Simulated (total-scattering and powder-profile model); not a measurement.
# When intensities mislead: texture in Ti₂Ga₃

Ti₂Ga₃ (space group P4/m, No. 83); a = 6.284 Å and c = 4.010 Å. The lines were simulated for Cu Kα₁ and Kα₂ radiation, once for crystallites that point in all directions alike and once for a sample with a preferred orientation. Lines that stand closer than their width are drawn as one, and each pattern is scaled to its own strongest.

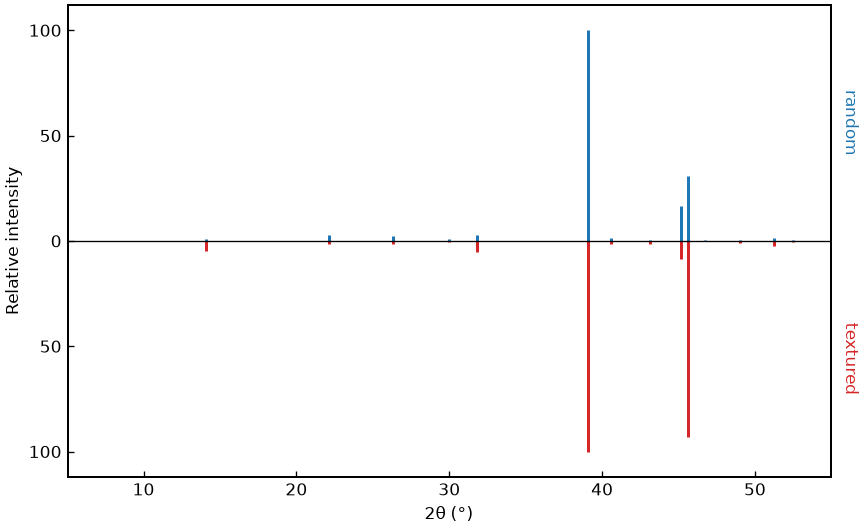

(310) at 45.6° changes most, from 31 % to 93 % of the strongest peak. The texture follows the March–Dollase function with parameter 0.5, under 1: crystallites lie mostly with (100) planes parallel to the sample's surface, as plates do, and reflections of planes near to them gain.
